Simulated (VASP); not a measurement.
# Which magnetic order does NiTe2 (Melonite) take?, part 2 of 4

Aim: compare collinear orders of NiTe2 (Melonite). The start is a cell from a database of measured crystal structures.

VASP 6.6.1, plane waves and PAW; the level of theory is named at each step.

So far, largest spin moment in the PAW sphere (μB): step 2 (magnetic order, 3 atoms, start order ferro) 0.587.

The database entry behind the starting cell differs from later determinations by our own check (c about 0.7 % long), so it need not match the best structure at ambient conditions.

**3. Magnetic order, 6 atoms, start order antiferro q=(0,1/2,1/2)**

This step: PBEsol, DFT+U (Ni d 6 eV), spin-polarised, from moments of both signs; plane waves and PAW (Ni, Te) (VASP 6.6.1).

System of this step: NiTe2 (Melonite). The structure is trigonal, space group P-3m1 (No. 164). The conventional cell has a = 3.861 Å, b = 3.861 Å, c = 5.297 Å, α = 90.00°, β = 90.00°, γ = 120.00°. Nearest to Ni lie 6 Te at 2.59 Å. Nearest to Te lie 3 Ni at 2.59 Å. Farther neighbours and most contacts between anions are not listed.

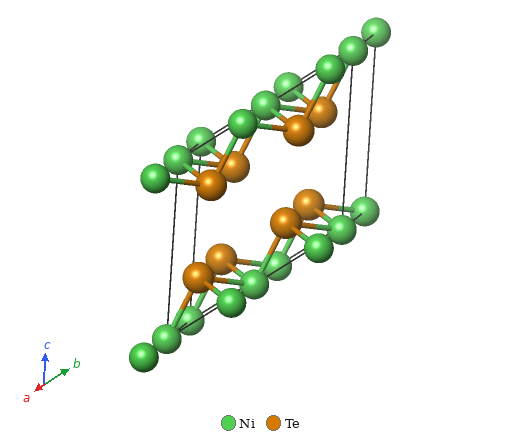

The cell of this step (nickel green, tellurium orange). Bonds to atoms that aren't drawn are left out. 2×1×1 cells are drawn. Some periodic images of atoms are drawn too.

INCAR

```
SYSTEM = NiTe2
PREC = Accurate
ENCUT = 350
EDIFF = 1E-06
NELM = 150
ISMEAR = -1
SIGMA = 0.1
LREAL = .FALSE.
ALGO = Normal
GGA = PS
NBANDS = 31
ISPIN = 2
MAGMOM = 2 -2 0 0 0 0
LDAU = .TRUE.
LDAUTYPE = 2
LDAUL = 2 -1
LDAUU = 6 0
LDAUJ = 0 0
LDAUPRINT = 1
LASPH = .TRUE.
LMAXMIX = 4
LORBIT = 11
LWAVE = .FALSE.
LCHARG = .TRUE.
KPAR = 4
AMIX = 0.2
BMIX = 1E-04
AMIX_MAG = 0.8
BMIX_MAG = 1E-04
```

POSCAR

```
NiTe2
1.0
    3.8610000000      0.0000000000      0.0000000000
   -3.8610000000      6.6874481680      0.0000000000
   -1.9305000000      3.3437240840      5.2970000000
Ni Te
2 4
Direct
    0.0000000000      0.0000000000      0.0000000000
    0.0000000000      0.5000000000      0.0000000000
    0.3333333333      0.2083333333      0.2500000000
    0.3333333333      0.7083333333      0.2500000000
    0.6666666667      0.7916666666      0.7500000000
    0.6666666667      0.2916666666      0.7500000000
```

KPOINTS

```
Automatic mesh
0
Gamma
10 5 10
0 0 0
```

Potentials, in the order of the species: Ni and Te (PBE family, release 64).

The run is started by

```sh
$ mpirun -np 4 vasp_std
```

Output:

```text
[banner, memory and clock lines left out]
running    4 mpi-ranks, on    1 nodes
 distrk:  each k-point on    1 cores,    4 groups
 distr:  one band on    1 cores,    1 groups

 POSCAR found type information on POSCAR NiTe
 POSCAR found :  2 types and       6 ions
 [... a notice as in an earlier step ...]

 LDA part: xc-table for (Slater+PW92), standard interpolation
 POSCAR, INCAR and KPOINTS ok, starting setup
 FFT: planning ... GRIDC
 FFT: planning ... GRID_SOFT
 FFT: planning ... GRID
 WAVECAR not read
 entering main loop
       N       E                     dE             d eps       ncg     rms          rms(c)
DAV:   1     0.239121064652E+03    0.23912E+03   -0.13947E+04 17500   0.975E+02
DAV:   2    -0.101963055688E+00   -0.23922E+03   -0.22942E+03 18997   0.247E+02
DAV:   3    -0.194714408655E+02   -0.19369E+02   -0.18925E+02 20777   0.856E+01
DAV:   4    -0.199819950133E+02   -0.51055E+00   -0.50968E+00 21527   0.142E+01
DAV:   5    -0.199956329312E+02   -0.13638E-01   -0.13637E-01 22519   0.236E+00    0.183E+01
DAV:   6    -0.209171791544E+02   -0.92155E+00   -0.83172E+00 21734   0.387E+01    0.149E+01
DAV:   7    -0.207010806567E+02    0.21610E+00   -0.14329E+00 21260   0.262E+01    0.985E+00
DAV:   8    -0.208817499023E+02   -0.18067E+00   -0.11677E+00 27150   0.188E+01    0.511E+00
DAV:   9    -0.208787633209E+02    0.29866E-02   -0.78396E-01 22411   0.121E+01    0.324E+00
DAV:  10    -0.209082111801E+02   -0.29448E-01   -0.79414E-02 26063   0.416E+00    0.204E+00
DAV:  11    -0.209191879173E+02   -0.10977E-01   -0.31314E-02 25919   0.186E+00    0.822E-01
DAV:  12    -0.209180277756E+02    0.11601E-02   -0.13112E-02 25643   0.168E+00    0.527E-01
DAV:  13    -0.209193793976E+02   -0.13516E-02   -0.73531E-03 27164   0.115E+00    0.129E-01
DAV:  14    -0.209198893380E+02   -0.50994E-03   -0.21652E-03 26093   0.446E-01    0.118E-01
DAV:  15    -0.209205251776E+02   -0.63584E-03   -0.15061E-03 28800   0.562E-01    0.115E-01
DAV:  16    -0.209211129862E+02   -0.58781E-03   -0.15495E-03 27990   0.530E-01    0.111E-01
DAV:  17    -0.209210751202E+02    0.37866E-04   -0.16679E-04 19909   0.109E-01    0.109E-01
DAV:  18    -0.209210833354E+02   -0.82151E-05   -0.33807E-06 19266   0.208E-02    0.110E-01
DAV:  19    -0.209210561964E+02    0.27139E-04   -0.28740E-06 11798   0.253E-02    0.112E-01
DAV:  20    -0.209222244854E+02   -0.11683E-02   -0.94176E-03 27000   0.153E+00    0.160E-01
DAV:  21    -0.209228395155E+02   -0.61503E-03   -0.41565E-03 27021   0.839E-01    0.151E-01
DAV:  22    -0.209232949905E+02   -0.45547E-03   -0.71477E-03 28350   0.125E+00    0.229E-01
DAV:  23    -0.209235661122E+02   -0.27112E-03   -0.14154E-03 23156   0.253E-01    0.266E-01
DAV:  24    -0.209236318764E+02   -0.65764E-04   -0.13861E-03 27462   0.574E-01    0.264E-01
DAV:  25    -0.209236805391E+02   -0.48663E-04   -0.23559E-04 19552   0.107E-01    0.228E-01
DAV:  26    -0.209236879747E+02   -0.74356E-05   -0.67130E-05 27471   0.894E-02    0.183E-01
DAV:  27    -0.209236878633E+02    0.11140E-06   -0.98108E-05 27250   0.129E-01    0.131E-01
DAV:  28    -0.209236910770E+02   -0.32137E-05   -0.27321E-05 26637   0.454E-02    0.983E-02
DAV:  29    -0.209236913130E+02   -0.23592E-06   -0.14960E-05 23848   0.447E-02    0.539E-02
DAV:  30    -0.209236921254E+02   -0.81249E-06   -0.33323E-06 13285   0.303E-02
   1 F= -.20923692E+02 E0= -.20871275E+02  d E =-.104835E+00  mag=     0.0000
```

Run time: 3.8 min. Hardware: 4 MPI ranks of AMD EPYC 9R45, shared host; peak memory 2.3 GiB; 15 min of CPU time.

OUTCAR, selected parts (step 3):

```text
  LATTYP: Found a body centered orthorhombic cell.
 ALAT       =     3.8610000000
 B/A-ratio  =     1.7320508076
 C/A-ratio  =     2.7438487438

 Subroutine GETGRP returns: Found  4 space group operations
 (whereof  4 operations were pure point group operations)

The static configuration has the point symmetry C_2h.

 Found    141 irreducible k-points:

   k-points           NKPTS =    141   k-points in BZ     NKDIM =    141   number of bands    NBANDS=     31

   dimension x,y,z NGX =    24 NGY =   48 NGZ =   40
   dimension x,y,z NGXF=    48 NGYF=   96 NGZF=   80

   ENCUT  =  350.0 eV  25.72 Ry    5.07 a.u.   5.89 11.78 10.00*2*pi/ulx,y,z

   NELECT =      44.0000    total number of electrons

atom =   1  type =  1  l = 2

 onsite density matrix

spin component  1

  0.9168 -0.0000  0.0000  0.0318 -0.0000
 -0.0000  0.8828  0.0009  0.0000  0.0434
  0.0000  0.0009  0.9391 -0.0000 -0.0002
  0.0318  0.0000 -0.0000  0.9009  0.0000
 -0.0000  0.0434 -0.0002  0.0000  0.9097

spin component  2

  0.8230 -0.0000  0.0000  0.1589 -0.0000
 -0.0000  0.7817 -0.0016  0.0000  0.1124
  0.0000 -0.0016  0.9332 -0.0000 -0.0001
  0.1589  0.0000 -0.0000  0.7134  0.0000
 -0.0000  0.1124 -0.0001  0.0000  0.8559

 occupancies and eigenvectors

  o =  0.6001  v =  0.0000  0.0000  0.0000  0.0000  0.0000 -0.5804  0.0000  0.0000  0.8143 -0.0000      0.0000  0.0000  0.0000  0.0000  0.0000  0.0000  0.0000  0.0000  0.0000  0.0000
  o =  0.7004  v =  0.0000  0.0000  0.0000  0.0000  0.0000  0.0000  0.8103  0.0055 -0.0000 -0.5860      0.0000  0.0000  0.0000  0.0000  0.0000  0.0000  0.0000  0.0000  0.0000  0.0000
  o =  0.8508  v =  0.0000  0.8048 -0.0095  0.0000 -0.5935  0.0000  0.0000  0.0000  0.0000  0.0000      0.0000  0.0000  0.0000  0.0000  0.0000  0.0000  0.0000  0.0000  0.0000  0.0000
  o =  0.8760  v =  0.6155  0.0000 -0.0000 -0.7881  0.0000  0.0000  0.0000  0.0000  0.0000  0.0000      0.0000  0.0000  0.0000  0.0000  0.0000  0.0000  0.0000  0.0000  0.0000  0.0000
  o =  0.9329  v =  0.0000  0.0000  0.0000  0.0000  0.0000 -0.0000 -0.1311 -0.9729 -0.0000 -0.1905      0.0000  0.0000  0.0000  0.0000  0.0000  0.0000  0.0000  0.0000  0.0000  0.0000
  o =  0.9363  v =  0.0000  0.0000  0.0000  0.0000  0.0000  0.8143  0.0000 -0.0000  0.5804  0.0000      0.0000  0.0000  0.0000  0.0000  0.0000  0.0000  0.0000  0.0000  0.0000  0.0000
  o =  0.9374  v =  0.0000  0.0000  0.0000  0.0000  0.0000  0.0000 -0.5712  0.2312  0.0000 -0.7876      0.0000  0.0000  0.0000  0.0000  0.0000  0.0000  0.0000  0.0000  0.0000  0.0000
  o =  0.9391  v =  0.0000 -0.0727  0.9908 -0.0000 -0.1145  0.0000  0.0000  0.0000  0.0000  0.0000      0.0000  0.0000  0.0000  0.0000  0.0000  0.0000  0.0000  0.0000  0.0000  0.0000
  o =  0.9416  v = -0.7881  0.0000 -0.0000 -0.6155  0.0000  0.0000  0.0000  0.0000  0.0000  0.0000      0.0000  0.0000  0.0000  0.0000  0.0000  0.0000  0.0000  0.0000  0.0000  0.0000
  o =  0.9418  v =  0.0000  0.5891  0.1353  0.0000  0.7967  0.0000  0.0000  0.0000  0.0000  0.0000      0.0000  0.0000  0.0000  0.0000  0.0000  0.0000  0.0000  0.0000  0.0000  0.0000

atom =   2  type =  1  l = 2

 onsite density matrix

spin component  1

spin component  2

 occupancies and eigenvectors

  o =  0.6001  v =  0.5804  0.0000 -0.0000 -0.8143  0.0000  0.0000  0.0000  0.0000  0.0000  0.0000      0.0000  0.0000  0.0000  0.0000  0.0000  0.0000  0.0000  0.0000  0.0000  0.0000
  o =  0.7004  v =  0.0000 -0.8103 -0.0055 -0.0000  0.5860  0.0000  0.0000  0.0000  0.0000  0.0000      0.0000  0.0000  0.0000  0.0000  0.0000  0.0000  0.0000  0.0000  0.0000  0.0000
  o =  0.8508  v =  0.0000  0.0000  0.0000  0.0000  0.0000  0.0000  0.8048 -0.0095  0.0000 -0.5935      0.0000  0.0000  0.0000  0.0000  0.0000  0.0000  0.0000  0.0000  0.0000  0.0000
  o =  0.8760  v =  0.0000  0.0000  0.0000  0.0000  0.0000  0.6155  0.0000 -0.0000 -0.7881  0.0000      0.0000  0.0000  0.0000  0.0000  0.0000  0.0000  0.0000  0.0000  0.0000  0.0000
  o =  0.9329  v =  0.0000 -0.1311 -0.9729 -0.0000 -0.1905  0.0000  0.0000  0.0000  0.0000  0.0000      0.0000  0.0000  0.0000  0.0000  0.0000  0.0000  0.0000  0.0000  0.0000  0.0000
  o =  0.9363  v = -0.8143  0.0000 -0.0000 -0.5804  0.0000  0.0000  0.0000  0.0000  0.0000  0.0000      0.0000  0.0000  0.0000  0.0000  0.0000  0.0000  0.0000  0.0000  0.0000  0.0000
  o =  0.9374  v =  0.0000  0.5712 -0.2312  0.0000  0.7876  0.0000  0.0000  0.0000  0.0000  0.0000      0.0000  0.0000  0.0000  0.0000  0.0000  0.0000  0.0000  0.0000  0.0000  0.0000
  o =  0.9391  v =  0.0000  0.0000  0.0000  0.0000  0.0000  0.0000 -0.0727  0.9908 -0.0000 -0.1145      0.0000  0.0000  0.0000  0.0000  0.0000  0.0000  0.0000  0.0000  0.0000  0.0000
  o =  0.9416  v =  0.0000  0.0000  0.0000  0.0000  0.0000 -0.7881  0.0000 -0.0000 -0.6155  0.0000      0.0000  0.0000  0.0000  0.0000  0.0000  0.0000  0.0000  0.0000  0.0000  0.0000
  o =  0.9418  v =  0.0000  0.0000  0.0000  0.0000  0.0000  0.0000  0.5891  0.1353  0.0000  0.7967      0.0000  0.0000  0.0000  0.0000  0.0000  0.0000  0.0000  0.0000  0.0000  0.0000

 E-fermi :   7.7499

 spin component 1
 k-point     1 :       0.0000    0.0000    0.0000
  band No.  band energies     occupation
    ...
     15       5.0379      1.00000
     16       5.1624      1.00000
     17       5.2500      1.00000
     18       5.9395      1.00000
     19       7.4923      0.92929
     20       8.0065      0.07134
     21       8.2389      0.00747
     22       8.2443      0.00708
     23       8.4761      0.00070
     24       8.8784      0.00001
    ...

 k-point     2 :       0.1000   -0.0000   -0.0000
  band No.  band energies     occupation
    ...
     17       5.2653      1.00000
     18       5.5867      1.00000
     19       6.6811      0.99998
     20       7.1566      0.99736
     21       7.5833      0.84102
     22       8.4294      0.00112
     23       8.8456      0.00002
     24       9.1370      0.00000
     25       9.3164      0.00000
     26      10.0354      0.00000
    ...

 k-point     3 :       0.2000   -0.0000   -0.0000
  band No.  band energies     occupation
    ...
     18       5.3765      1.00000
     19       5.7076      1.00000
     20       6.0119      1.00000
     21       6.7952      0.99993
     22       7.7042      0.61228
     23       9.2679      0.00000
     24       9.4169      0.00000
     25       9.6552      0.00000
     26       9.6909      0.00000
     27      12.1719      0.00000
    ...

 k-point     4 :       0.3000   -0.0000   -0.0000
  band No.  band energies     occupation
    ...
     18       5.2435      1.00000
     19       5.4911      1.00000
     20       5.7756      1.00000
     21       6.1175      1.00000
     22       6.8514      0.99987
     23       8.7391      0.00005
     24       9.2954      0.00000
     25       9.5343      0.00000
     26       9.8433      0.00000
     27      11.4952      0.00000
    ...

  Total       -4.0429787     -3.9921033     -3.8928352      0.0000000     -0.1822667      0.0000000
  in kB      -47.3611059    -46.7651308    -45.6022629      0.0000000     -2.1351468      0.0000000
  external PRESSURE =     -46.5761665 kB  Pullay stress =       0.0000000 kB

  energy-cutoff  :      350.00
  volume of cell :      136.77
      direct lattice vectors                 reciprocal lattice vectors
     3.861000000  0.000000000  0.000000000     0.259000259  0.149533869  0.000000000
    -3.861000000  6.687448168  0.000000000     0.000000000  0.149533869 -0.094393053
    -1.930500000  3.343724084  5.297000000     0.000000000  0.000000000  0.188786105

 POSITION                                       TOTAL-FORCE (eV/Angst)
 -----------------------------------------------------------------------------------
      0.00000      0.00000      0.00000        -0.000000      0.000000     -0.000000
     -1.93050      3.34372      0.00000         0.000000     -0.000000     -0.000000
      0.00000      2.22915      1.32425        -0.000000     -0.009701     -0.286142
     -1.93050      5.57287      1.32425        -0.000000     -0.009701     -0.286142
     -1.93050      7.80202      3.97275         0.000000      0.009701      0.286142
      0.00000      4.45830      3.97275         0.000000      0.009701      0.286142
 -----------------------------------------------------------------------------------
    total drift:                               -0.000000      0.000000      0.000000

  FREE ENERGIE OF THE ION-ELECTRON SYSTEM (eV)
  ---------------------------------------------------
  free  energy   TOTEN  =       -20.9236921254 eV

  energy  without entropy=      -20.8188572582  energy(sigma->0) =      -20.87127469

 total charge
# of ion       s       p       d       tot
------------------------------------------
    1        0.414   0.461   8.625   9.499
    2        0.414   0.461   8.625   9.499
    3        1.405   1.846   0.055   3.306
    4        1.405   1.846   0.055   3.306
    5        1.405   1.846   0.055   3.306
    6        1.405   1.846   0.055   3.306
--------------------------------------------------
tot          6.445   8.305  17.470  32.220

 magnetization (x)
# of ion       s       p       d       tot
------------------------------------------
    1        0.002  -0.001   0.443   0.443
    2       -0.002   0.001  -0.443  -0.443
    3       -0.003   0.029  -0.001   0.026
    4        0.003  -0.029   0.001  -0.026
    5       -0.003   0.029  -0.001   0.026
    6        0.003  -0.029   0.001  -0.026
--------------------------------------------------
tot          0.000   0.000   0.000   0.000

[... 6 further parts left out ...]
```

The magnetic state follows from one typed start and may not be the lowest. A U on the itinerant d states of such a compound is hard to justify; it moves the bands at the Fermi level.

Numbers from this step:

| Property | Result |
| --- | --- |
| electronic cycles | 30 |
| electrons | 44 |
| free energy (TOTEN) | -20.92 eV |
| energy at zero smearing | -20.87 eV |
| Fermi energy | 7.750 eV |

Spin moment in the PAW sphere by atom:

```tsv
atom	spin moment in the PAW sphere (μB)
Ni1	0.443
Ni2	-0.443
Te3	0.026
Te4	-0.026
Te5	0.026
Te6	-0.026
```

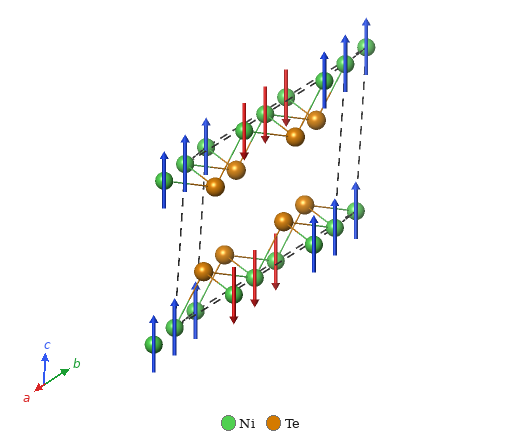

Spin moment in the PAW sphere as arrows, the longest 0.443 μB. Up and down stand for the sign. Arrows give size and sign along the axis of quantisation, drawn up and down the page. The two directions have two colours. Bonds to atoms that aren't drawn are left out. 2×1×1 cells are drawn. Some periodic images of atoms are drawn too.

Force by atom:

```tsv
atom	x (eV/Å)	y (eV/Å)	z (eV/Å)	size
Ni1	0.000	0.000	0.000	0.000
Ni2	0.000	0.000	0.000	0.000
Te3	0.000	-0.010	-0.286	0.286
Te4	0.000	-0.010	-0.286	0.286
Te5	0.000	0.010	0.286	0.286
Te6	0.000	0.010	0.286	0.286
```

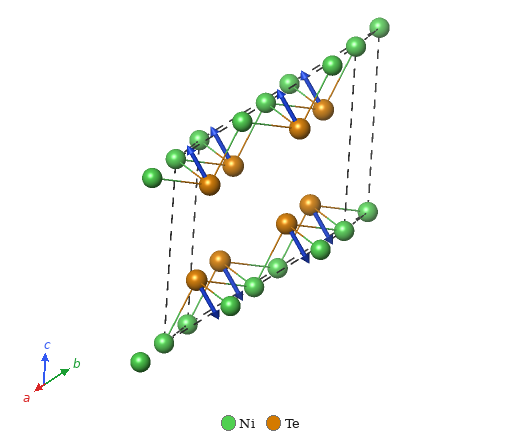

Force as arrows, the longest 0.286 eV/Å. Bonds to atoms that aren't drawn are left out. 2×1×1 cells are drawn. Some periodic images of atoms are drawn too.

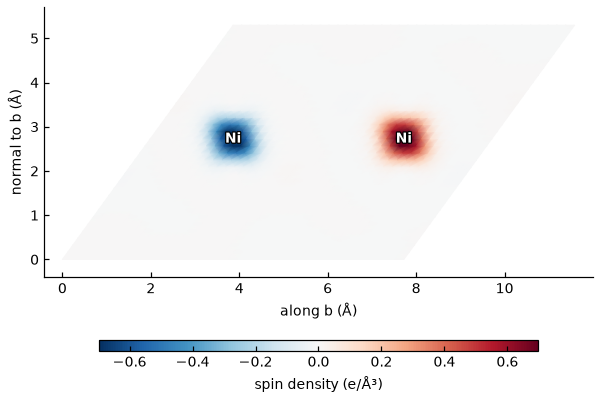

Spin density in the bc plane at fractional x = 0.000, with atoms of Ni within 0.2 Å of it. The map starts off the cell's origin, so that atoms lie inside it.

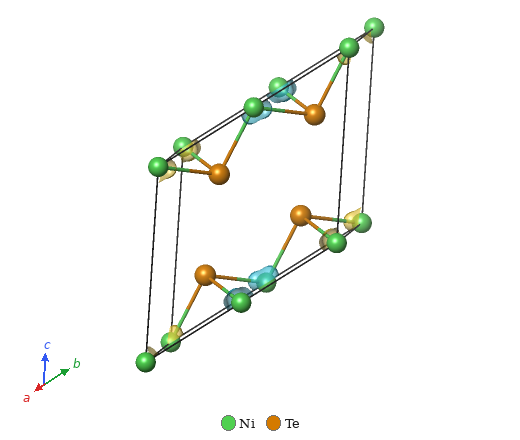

Surfaces of spin density = ±0.21 e/Å³, which hold about 50 % of the integral of its size. The two colours are the two signs. Bonds to atoms that aren't drawn are left out.

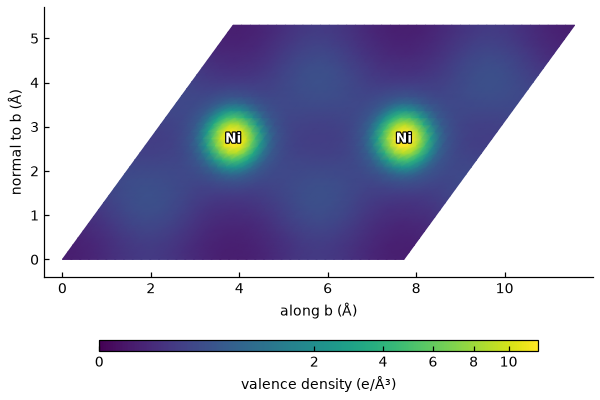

Valence density in the bc plane at fractional x = 0.000, with atoms of Ni within 0.2 Å of it. It is the smooth field of the valence electrons, not physical close to the nuclei. The map starts off the cell's origin, so that atoms lie inside it. The colour scale is stretched toward low values.

The largest moment at the end is 0.44 μB, and the moments of the cell sum to 0.00 μB.

**4. Magnetic order, 6 atoms, start order antiferro q=(0,0,1/2)**

INCAR: that of step 3 with these lines changed.

```diff
@@ -23,3 +23,3 @@
 LWAVE = .FALSE.
-LCHARG = .TRUE.
+LCHARG = .FALSE.
 KPAR = 4
```

POSCAR

```
NiTe2
1.0
    3.8610000000      0.0000000000      0.0000000000
   -1.9305000000      3.3437240840      0.0000000000
    0.0000000000      0.0000000000     10.5940000000
Ni Te
2 4
Direct
    0.0000000000      0.0000000000      0.0000000000
    0.0000000000      0.0000000000      0.5000000000
    0.3333333333      0.6666666667      0.1250000000
    0.3333333333      0.6666666667      0.6250000000
    0.6666666667      0.3333333333      0.3750000000
    0.6666666667      0.3333333333      0.8750000000
```

KPOINTS

```
Automatic mesh
0
Gamma
8 8 3
0 0 0
```

The run is started by

```sh
$ mpirun -np 4 vasp_std
```

Output:

```text
[... set-up lines as in an earlier step ...]
 entering main loop
       N       E                     dE             d eps       ncg     rms          rms(c)
DAV:   1     0.237927490718E+03    0.23793E+03   -0.13950E+04  3116   0.976E+02
DAV:   2    -0.344152845272E+00   -0.23827E+03   -0.22904E+03  3397   0.246E+02
DAV:   3    -0.193095995192E+02   -0.18965E+02   -0.18554E+02  3690   0.844E+01
DAV:   4    -0.198052937562E+02   -0.49569E+00   -0.49486E+00  3875   0.140E+01
[...]
DAV:  26    -0.209089522147E+02   -0.30842E-05   -0.51846E-05  3505   0.118E-01    0.455E-03
DAV:  27    -0.209089546860E+02   -0.24713E-05   -0.25732E-05  4624   0.546E-02    0.299E-03
DAV:  28    -0.209089552921E+02   -0.60616E-06   -0.32922E-06  1769   0.284E-02
   1 F= -.20908955E+02 E0= -.20849739E+02  d E =-.118433E+00  mag=     0.0000
```

Elapsed: 48 s, on 4 MPI ranks; peak memory 1 GiB.

OUTCAR, selected parts (step 4):

```text
  Total       -5.0341034     -5.0341034     -4.5565316      0.0000000      0.0000000      0.0000000
  in kB      -58.9715453    -58.9715453    -53.3770740      0.0000000      0.0000000      0.0000000
  external PRESSURE =     -57.1067215 kB  Pullay stress =       0.0000000 kB

 POSITION                                       TOTAL-FORCE (eV/Angst)
 -----------------------------------------------------------------------------------
      0.00000      0.00000      0.00000        -0.000000     -0.000000      0.000000
      0.00000      0.00000      5.29700        -0.000000      0.000000      0.000000
     -0.00000      2.22915      1.32425         0.000000     -0.000000     -0.404202
     -0.00000      2.22915      6.62125         0.000000     -0.000000     -0.404202
      1.93050      1.11457      3.97275        -0.000000      0.000000      0.404202
      1.93050      1.11457      9.26975         0.000000      0.000000      0.404202
 -----------------------------------------------------------------------------------
    total drift:                               -0.000000      0.000000      0.000000

  FREE ENERGIE OF THE ION-ELECTRON SYSTEM (eV)
  ---------------------------------------------------
  free  energy   TOTEN  =       -20.9089552921 eV

  energy  without entropy=      -20.7905224076  energy(sigma->0) =      -20.84973885

 magnetization (x)
# of ion       s       p       d       tot
------------------------------------------
    1        0.000   0.000   0.001   0.001
    2       -0.000  -0.000  -0.001  -0.001
    3        0.000  -0.000  -0.000  -0.000
    4       -0.000   0.000   0.000   0.000
    5       -0.000   0.000   0.000   0.000
    6        0.000  -0.000  -0.000  -0.000
--------------------------------------------------
tot          0.000   0.000   0.000   0.000

[... 3 further parts left out ...]
[key lines of the parts left out:]
E-fermi :   7.7400
```

Spin moment in the PAW sphere by atom:

```tsv
atom	spin moment in the PAW sphere (μB)
Ni1	0.0010
Ni2	-0.0010
Te3	0.0000
Te4	0.0000
Te5	0.0000
Te6	0.0000
```

The largest moment at the end is 0.00 μB, and the moments of the cell sum to 0.00 μB.

[end of part 2 of 4]

[Lines on the potential files, build, host, timing and source positions are cut from VASP's logs without a mark.]

[Logs are printed without paths, hosts, clocks, repeated set-up lines and the standing remarks that a program may print on its own settings, such as how far it seeks lower states.]

[Hosts, paths, dates, database ids (printed as entryN), source tags and the programs' standing remarks are cut or masked in the printed files.]

[Runs that stopped without an error message from VASP are left out.]

[In band tables of VASP the shares of atoms and orbitals are scaled to a sum of 1 inside the atoms' spheres.]
